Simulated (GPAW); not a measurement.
## InAs: convergence and level of theory in optics

Settings are changed, step by step, from a base run on InAs. The cell comes from an older database entry, whose edges can differ from later determinations, mostly by under a per cent.

Method: DFT, RPBE, plane-wave PAW (GPAW data sets), scalar-relativistic, RPA, optical limit, in GPAW 26.7.0.

The database entry behind the starting cell differs from later determinations by our own check (about 0.4 % short), so it need not match the best structure at ambient conditions.

**1. The structure**

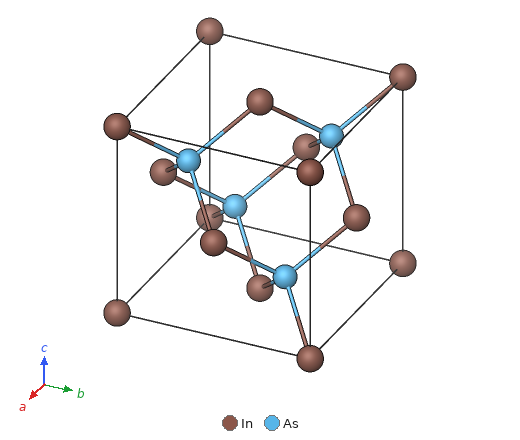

Start, viewed from a free direction; indium brown, arsenic blue. This picture shows the conventional cell, with its axes. Bonds to atoms that aren't drawn are left out. Some periodic images of atoms are drawn too.

Coordinates:

```cif
data_structure
_symmetry_space_group_name_H-M 'P 1'
_symmetry_Int_Tables_number 1
_cell_length_a 4.2681
_cell_length_b 4.2681
_cell_length_c 4.2681
_cell_angle_alpha 60.000
_cell_angle_beta 60.000
_cell_angle_gamma 60.000
_cell_volume 54.98
loop_
_atom_site_label
_atom_site_type_symbol
_atom_site_fract_x
_atom_site_fract_y
_atom_site_fract_z
_atom_site_occupancy
In1 In 0.00000 0.00000 0.00000 1
As2 As 0.75000 0.75000 0.75000 1
```

**2. Ground state**

First the ground state: is it a metal or has it a gap?

This step: DFT, RPBE, plane-wave PAW (GPAW data sets), scalar-relativistic, ground state (GPAW 26.7.0).

File gs.py:

```python
from ase import Atoms
from ase.dft.bandgap import bandgap
from gpaw import GPAW, PW, FermiDirac

atoms = Atoms(['In', 'As'],
              cell=[[0.000000000000, 3.018000000000, 3.018000000000],
                    [3.018000000000, 0.000000000000, 3.018000000000],
                    [3.018000000000, 3.018000000000, 0.000000000000]],
              scaled_positions=[[0.000000000000, 0.000000000000, 0.000000000000],
                                [0.750000000000, 0.750000000000, 0.750000000000]],
              pbc=[True, True, True])
atoms.calc = GPAW(mode=PW(400), xc='RPBE', kpts={'size': (7, 7, 7), 'gamma': True},
                  occupations=FermiDirac(0.05), maxiter=150, txt='gs.txt')
print('energy (eV)', atoms.get_potential_energy())
print('Fermi level (eV)', atoms.calc.get_fermi_level())
print('valence electrons', atoms.calc.get_number_of_electrons())
print('gap (eV)', bandgap(atoms.calc, output=None)[0])
print('direct gap (eV)', bandgap(atoms.calc, direct=True, output=None)[0])
atoms.calc.write('gs.gpw')
```

Launch:

```bash
OMP_NUM_THREADS=1 python gs.py
```

Numbers of over 12 decimals in the logs are rounded to 6 here.

The log of the run:

```text
__  _  _
 | _ |_)|_||  |
 |__||  | ||/\| - 26.7.0

Versions:
  Python: 3.12.14
  ASE:    3.29.0
  Numpy:  2.5.5
  Scipy:  1.18.1
  Libxc:  7.0.0

Input parameters:
  mode=PW(ecut=400.0),
  kpts=MonkhorstPack(size=(7, 7, 7), gamma=True),
  maxiter=150,
  occupations=Occupations(name='fermi-dirac', width=0.05, fixmagmom=False),
  xc=XC(name='RPBE')

Diagonalizing LCAO Hamiltonian
Converting LCAO to pw mode

[...]
| band index |      eig [eV] | occ [0-2] |
|          0 |        -9.303 |     2.000 |
|        ... |               |           |
|          2 |        -9.303 |     2.000 |
|          3 |        -9.177 |     2.000 |
[...]
|         11 |         8.951 |     0.000 |
|         12 |         8.951 |     0.000 |

No gap
No difference between direct/indirect transitions

--- standard output ---
energy (eV) -7.041214
Fermi level (eV) 5.069296
valence electrons 18.0
gap (eV) 0.0
direct gap (eV) 0.0
[key lines of the parts left out:]
Converged in 9 steps
Free energy:      -7.041580
dipole moment: (-17.059430, -17.059430, -17.059430)  # |e|*Ang
```

Run time: 4.4 s. Hardware: 1 thread of Intel Xeon Platinum 8375C at 2.90GHz (Ice Lake), shared host; peak memory 0.14 GiB.

This step gave:

* energy: -7.041 eV
* Fermi energy: 5.069 eV
* electrons: 18

There are states at the Fermi level within the smearing, so the occupations stay smeared and the carriers get a Drude term.

**3. Bands for the response**

At the fixed density, many empty bands are solved on the mesh of the response, since the spectrum sums over them.

This step: DFT, RPBE, plane-wave PAW (GPAW data sets), scalar-relativistic, bands at fixed density (GPAW 26.7.0).

File nscf.py:

```python
from ase.dft.bandgap import bandgap
from gpaw import GPAW, FermiDirac

calc = GPAW('gs.gpw').fixed_density(kpts={'size': (16, 16, 16), 'gamma': True}, nbands=43, convergence={'bands': 37},
                                    occupations=FermiDirac(0.05), txt='nscf.txt')
print('gap (eV)', bandgap(calc, output=None)[0])
print('direct gap (eV)', bandgap(calc, direct=True, output=None)[0])
print('top band over the Fermi level (eV)', min(calc.get_eigenvalues(kpt=k)[36] for k in range(len(calc.get_ibz_k_points()))) - calc.get_fermi_level())
calc.write('full.gpw', mode='all')
```

Launch:

```bash
OMP_NUM_THREADS=1 python nscf.py
```

The log of the run:

```text
Diagonalizing LCAO Hamiltonian
Converting LCAO to pw mode
convergence criteria:
- Maximum integral of absolute [eigenst]ate change: 4e-08 eV^2 / valence electron
maximum number of iterations: 150

SCF iterations
|iter     |      energy | eigst |  dens |
|iter:   1||             | +3.47 |       |
|iter:   2||             | +2.07 |       |
|iter:   3||             | +1.11 |       |
[...]
|iter:  14||             | -6.70 |       |
|iter:  15||             | -7.20 |       |
|iter:  16||             | -7.69c|       |
SCF steps: 16
  __  _  _
 | _ |_)|_||  |
 |__||  | ||/\| - 26.7.0

Versions:
  Python: 3.12.14
  ASE:    3.29.0
  Numpy:  2.5.5
  Scipy:  1.18.1
  Libxc:  7.0.0

Input parameters:
  mode=PW(ecut=400.0),
  convergence={'bands': 37},
  gpts=array([20, 20, 20]),
  kpts=MonkhorstPack(size=(16, 16, 16), gamma=True),
  maxiter=150,
  nbands=43,
  occupations=Occupations(name='fermi-dirac', width=0.05, fixmagmom=False),
  parallel={},
  xc=XC(name='RPBE')

--- standard output ---
gap (eV) 0.0
direct gap (eV) 0.0
top band over the Fermi level (eV) 30.292517
```

It took 76 s on 1 thread; peak memory 0.27 GiB.

**4. Dielectric function, RPA**

Transitions between filled and empty bands, summed over the zone, give the optical response, so mesh, band count and broadening shape it.

The induced potential is part of this response.

This step: DFT, RPBE, plane-wave PAW (GPAW data sets), scalar-relativistic, RPA, optical limit (GPAW 26.7.0).

File df.py:

```python
from gpaw.response.df import DielectricFunction

df = DielectricFunction('full.gpw', frequencies={'type': 'nonlinear', 'domega0': 0.03, 'omega2': 8},
                        ecut=80,
                        eta=0.15,
                        nbands=37,
                        rate=0.05,
                        txt='df.txt')
for direction in ['x']:
    df.get_dielectric_function(xc='RPA', direction=direction, filename=f'df_{direction}.csv')
```

Launch:

```bash
OMP_NUM_THREADS=1 python df.py
```

The log of the run:

```text
Using integrator: PointIntegrator
NonLinearFrequencyDescriptor(from 0.000 to 49.462 eV, 464 points)
Nonperiodic BCs:  [False False False]
Using integrator: PointIntegrator
NonLinearFrequencyDescriptor(from 0.000 to 49.462 eV, 464 points)
Nonperiodic BCs:  [False False False]
Using integrator: PointIntegrator

Calculating chi0 body with:
    Ground state adapter containing:
    Number of spins: 1
    Number of kpoints: 4096
    Number of irreducible kpoints: 145
    Number of completely occupied states: 6
    Number of partially occupied states: 10

[...]
Integral kind: spectral function wings

Calculating drude chi0 with:
    Number of frequency points:464
    Plasma frequency decay rate: 0.05 eV

    Ground state adapter containing:
    Number of spins: 1
    Number of kpoints: 4096
    Number of irreducible kpoints: 145
    Number of completely occupied states: 6
    Number of partially occupied states: 10

Symmetries of q_c:
    Direct symmetries (Uq -> q): 24
    Indirect symmetries (TUq -> q): 24
In total 48 allowed symmetries.

145 groups of equivalent kpoints. 96.4599609375% reduction.

Integral kind: intraband
Plasma frequency:
[[0.27-0.j 0.  -0.j 0.  -0.j]
 [0.  -0.j 0.27-0.j 0.  -0.j]
 [0.  -0.j 0.  -0.j 0.27-0.j]]
```

It took 14 s on 1 thread; peak memory 0.4 GiB.

Numbers from this step:

| Quantity | Value |
| --- | --- |
| main peak of the optical conductivity above 1 eV, first axis | 4.289 eV |
| centre of weight of the strongest loss peak in the window | 14.06 eV |

The Im ε, E ∥ x has structure finer than the step of the table below, so its rows give means over 2 eV, whole bins alone (the curve runs from 0.305 to 25.0 eV). Peaks (eV: height): 2.5: 11.1, 4.2: 16.1.

Table of Im ε, E ∥ x by photon energy; means over each step:

| photon energy (eV) | Im ε, E ∥ x |
| --- | --- |
| 2 | 7.21 |
| 4 | 11.0 |
| 6 | 6.15 |
| 8 | 2.45 |
| 10 | 1.19 |
| 12 | 0.549 |
| 14 | 0.406 |
| 16 | 0.327 |
| 18 | 0.321 |
| 20 | 0.298 |
| 22 | 0.223 |

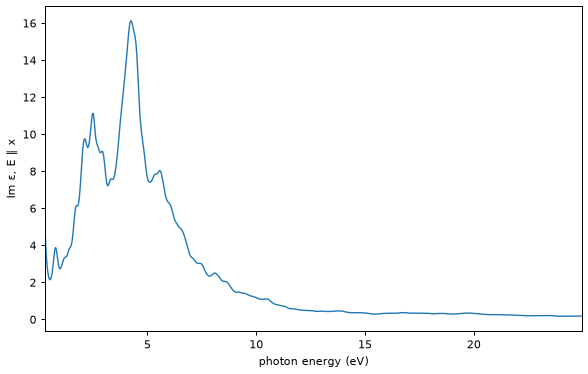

Im ε, E ∥ x against photon energy.

**5. ALDA kernel**

The adiabatic LDA kernel adds short-range exchange and correlation to the response; in crystals it binds no excitons.

This step: DFT, RPBE, plane-wave PAW (GPAW data sets), scalar-relativistic, linear-response TDDFT with the ALDA kernel, optical limit (GPAW 26.7.0).

df.py: that of step 4 with these lines changed.

```diff
@@ -9,2 +9,2 @@
 for direction in ['x']:
-    df.get_dielectric_function(xc='RPA', direction=direction, filename=f'df_{direction}.csv')
+    df.get_dielectric_function(xc='ALDA', direction=direction, filename=f'df_{direction}.csv')
```

Launch:

```bash
OMP_NUM_THREADS=1 python df.py
```

The log of the run:

```text
Using integrator: PointIntegrator
NonLinearFrequencyDescriptor(from 0.000 to 49.462 eV, 464 points)
Nonperiodic BCs:  [False False False]
Using integrator: PointIntegrator
NonLinearFrequencyDescriptor(from 0.000 to 49.462 eV, 464 points)
Nonperiodic BCs:  [False False False]
Using integrator: PointIntegrator

Calculating chi0 body with:
    Ground state adapter containing:
    Number of spins: 1
    Number of kpoints: 4096
    Number of irreducible kpoints: 145
    Number of completely occupied states: 6
    Number of partially occupied states: 10

[...]
Integral kind: spectral function wings

Calculating drude chi0 with:
    Number of frequency points:464
    Plasma frequency decay rate: 0.05 eV

    Ground state adapter containing:
    Number of spins: 1
    Number of kpoints: 4096
    Number of irreducible kpoints: 145
    Number of completely occupied states: 6
    Number of partially occupied states: 10

Symmetries of q_c:
    Direct symmetries (Uq -> q): 24
    Indirect symmetries (TUq -> q): 24
In total 48 allowed symmetries.

145 groups of equivalent kpoints. 96.4599609375% reduction.

Integral kind: intraband
Plasma frequency:
[[0.27-0.j 0.  -0.j 0.  -0.j]
 [0.  -0.j 0.27-0.j 0.  -0.j]
 [0.  -0.j 0.  -0.j 0.27-0.j]]
```

Run time: 19 s. Hardware: 1 thread; peak memory 1 GiB.

This step gave:

```
main peak of the optical conductivity above 1 eV, first axis : 4.242 eV
centre of weight of the strongest loss peak in the window    : 14.13 eV
```

The Im ε has structure finer than the step of the table below, so its rows give means over 2 eV, whole bins alone (the curve runs from 0.305 to 25.0 eV). Peaks (eV: height): base run 2.5: 11.1, 4.2: 16.1; ALDA kernel 2.5: 12.0, 4.2: 17.4.

The runs together. Table of Im ε by photon energy; means over each step:

| photon energy (eV) | base run | ALDA kernel |
| --- | --- | --- |
| 2 | 7.21 | 7.76 |
| 4 | 11.0 | 11.8 |
| 6 | 6.15 | 6.14 |
| 8 | 2.45 | 2.38 |
| 10 | 1.19 | 1.16 |
| 12 | 0.549 | 0.532 |
| 14 | 0.406 | 0.404 |
| 16 | 0.327 | 0.324 |
| 18 | 0.321 | 0.321 |
| 20 | 0.298 | 0.307 |
| 22 | 0.223 | 0.217 |

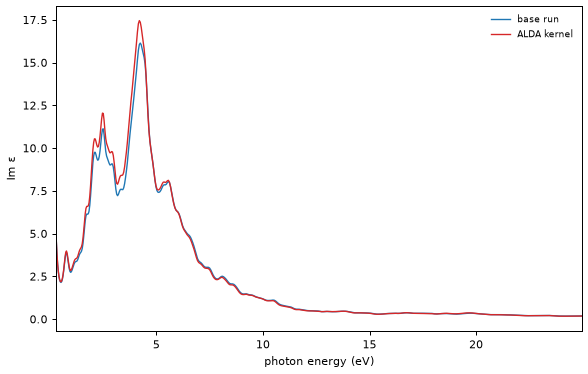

Im ε, plotted against photon energy.

The conductivity's main peak above 1 eV goes from 4.29 to 4.24 eV and the centre of weight of the strongest loss peak stays at 14.1 eV, at about the same cost with the bands' step included (this step alone took 19 s, against 14 s).

**6. Carrier damping, 0.4 eV**

The carriers' scattering rate is a typed number in the Drude term.

This step: DFT, RPBE, plane-wave PAW (GPAW data sets), scalar-relativistic, RPA, optical limit (GPAW 26.7.0).

File df.py:

```python
from gpaw.response.df import DielectricFunction

df = DielectricFunction('full.gpw', frequencies={'type': 'nonlinear', 'domega0': 0.03, 'omega2': 8},
                        ecut=80,
                        eta=0.15,
                        nbands=37,
                        rate=0.4,
                        txt='df.txt')
for direction in ['x']:
    df.get_dielectric_function(xc='RPA', direction=direction, filename=f'df_{direction}.csv')
```

Launch:

```bash
OMP_NUM_THREADS=1 python df.py
```

The log of the run:

```text
Using integrator: PointIntegrator
NonLinearFrequencyDescriptor(from 0.000 to 49.462 eV, 464 points)
Nonperiodic BCs:  [False False False]
Using integrator: PointIntegrator
NonLinearFrequencyDescriptor(from 0.000 to 49.462 eV, 464 points)
Nonperiodic BCs:  [False False False]
Using integrator: PointIntegrator

Calculating chi0 body with:
    Ground state adapter containing:
    Number of spins: 1
    Number of kpoints: 4096
    Number of irreducible kpoints: 145
    Number of completely occupied states: 6
    Number of partially occupied states: 10

[...]
Integral kind: spectral function wings

Calculating drude chi0 with:
    Number of frequency points:464
    Plasma frequency decay rate: 0.4 eV

    Ground state adapter containing:
    Number of spins: 1
    Number of kpoints: 4096
    Number of irreducible kpoints: 145
    Number of completely occupied states: 6
    Number of partially occupied states: 10

Symmetries of q_c:
    Direct symmetries (Uq -> q): 24
    Indirect symmetries (TUq -> q): 24
In total 48 allowed symmetries.

145 groups of equivalent kpoints. 96.4599609375% reduction.

Integral kind: intraband
Plasma frequency:
[[0.27-0.j 0.  -0.j 0.  -0.j]
 [0.  -0.j 0.27-0.j 0.  -0.j]
 [0.  -0.j 0.  -0.j 0.27-0.j]]
```

Elapsed: 15 s, on 1 thread; peak memory 0.4 GiB.

This step gave:

* main peak of the optical conductivity above 1 eV, first axis: 4.289 eV
* centre of weight of the strongest loss peak in the window: 14.06 eV

The runs together. Im ε against photon energy; read off at these points:

| photon energy (eV) | base run | carrier damping, 0.4 eV |
| --- | --- | --- |
| 2.0 | 8.79 | 8.80 |
| 2.5 | 11.1 | 11.1 |
| 4.0 | 13.6 | 13.6 |
| 4.2 | 16.0 | 16.0 |
| 6.0 | 6.27 | 6.27 |
| 8.0 | 2.44 | 2.44 |
| 10.0 | 1.18 | 1.18 |
| 12.0 | 0.508 | 0.508 |
| 14.0 | 0.435 | 0.435 |
| 16.0 | 0.329 | 0.329 |
| 18.0 | 0.317 | 0.317 |
| 20.0 | 0.319 | 0.319 |
| 22.0 | 0.216 | 0.216 |
| 24.0 | 0.173 | 0.173 |

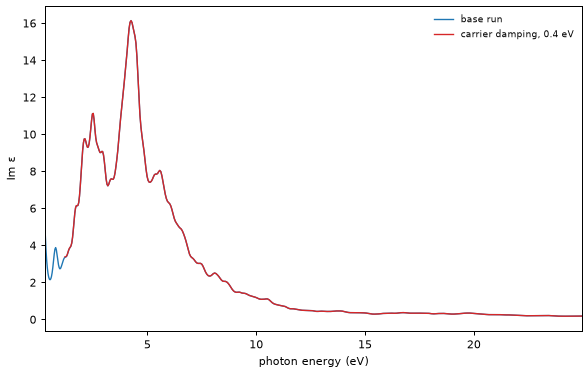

Im ε against photon energy.

The conductivity's main peak above 1 eV stays at 4.29 eV and the centre of weight of the strongest loss peak stays at 14.1 eV, at about the same cost with the bands' step included (this step alone took 15 s, against 14 s).

The most distinct maxima of the Im ε (base run) lie at 2.51 and 4.24 eV, the highest at 4.24 eV.

**7. Tetrahedron sum**

Another way to do the sum over the zone.

df.py: that of step 6 with these lines changed.

```diff
@@ -6,3 +6,4 @@
                         nbands=37,
-                        rate=0.4,
+                        integrationmode='tetrahedron integration',
+                        rate=0.05,
                         txt='df.txt')
```

Launch:

```bash
OMP_NUM_THREADS=1 python df.py
```

The log of the run:

```text
Using integrator: TetrahedronIntegrator
NonLinearFrequencyDescriptor(from 0.000 to 49.462 eV, 464 points)
Nonperiodic BCs:  [False False False]
Using integrator: TetrahedronIntegrator
NonLinearFrequencyDescriptor(from 0.000 to 49.462 eV, 464 points)
Nonperiodic BCs:  [False False False]
Using integrator: TetrahedronIntegrator

Calculating chi0 body with:
    Ground state adapter containing:
    Number of spins: 1
    Number of kpoints: 4096
    Number of irreducible kpoints: 145
    Number of completely occupied states: 6
    Number of partially occupied states: 10

[...]
In total 48 allowed symmetries.

145 groups of equivalent kpoints. 96.4599609375% reduction.

Calculating drude chi0 with:
    Number of frequency points:464
    Plasma frequency decay rate: 0.05 eV

    Ground state adapter containing:
    Number of spins: 1
    Number of kpoints: 4096
    Number of irreducible kpoints: 145
    Number of completely occupied states: 6
    Number of partially occupied states: 10

Symmetries of q_c:
    Direct symmetries (Uq -> q): 24
    Indirect symmetries (TUq -> q): 24
In total 48 allowed symmetries.

145 groups of equivalent kpoints. 96.4599609375% reduction.

Plasma frequency:
[[0.01+0.j 0.  +0.j 0.  -0.j]
 [0.  +0.j 0.01+0.j 0.  +0.j]
 [0.  +0.j 0.  +0.j 0.01+0.j]]
```

Elapsed: 28 s, on 1 thread; peak memory 0.41 GiB.

Read-outs, printed or worked out from the files:

| Quantity | Value |
| --- | --- |
| main peak of the optical conductivity above 1 eV, first axis | 4.279 eV |
| centre of weight of the strongest loss peak in the window | 14.79 eV |

The tetrahedron sum gives smoother curves; where it departs from the point sum, at least one of the two isn't converged on this mesh.

The Im ε has structure finer than the step of the table below, so its rows give means over 2 eV, whole bins alone (the curve runs from 0.305 to 25.0 eV). Peaks (eV: height): base run 2.5: 11.1, 4.2: 16.1; tetrahedron sum 0.7: 40.6, 4.2: 16.4.

The runs together. Im ε against photon energy; means over each step:

| photon energy (eV) | base run | tetrahedron sum |
| --- | --- | --- |
| 2 | 7.21 | 13.3 |
| 4 | 11.0 | 11.4 |
| 6 | 6.15 | 6.31 |
| 8 | 2.45 | 2.52 |
| 10 | 1.19 | 1.21 |
| 12 | 0.549 | 0.555 |
| 14 | 0.406 | 0.410 |
| 16 | 0.327 | 0.334 |
| 18 | 0.321 | 0.323 |
| 20 | 0.298 | 0.298 |
| 22 | 0.223 | 0.226 |

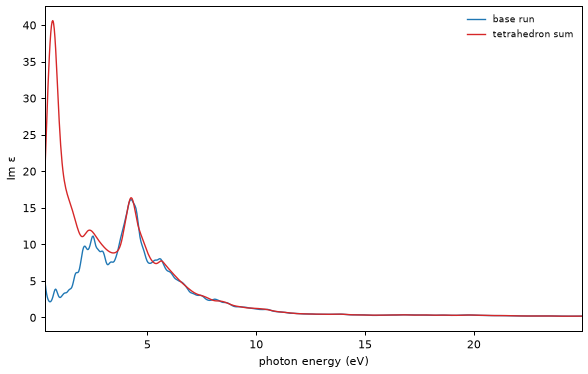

Im ε against photon energy.

The conductivity's main peak above 1 eV goes from 4.29 to 4.28 eV and the centre of weight of the strongest loss peak goes from 14.1 to 14.8 eV, at about the same cost with the bands' step included (this step alone took 28 s, against 14 s).

[end of part 1 of 2]

[Machine, clock and banner lines and Python warnings are left out of the logs.]

[Logs are printed without paths, hosts, clocks, repeated set-up lines and the standing remarks that a program may print on its own settings, such as how far it seeks lower states.]

[Hosts, paths, dates, database ids (printed as entryN), source tags and the programs' standing remarks are cut or masked in the printed files.]
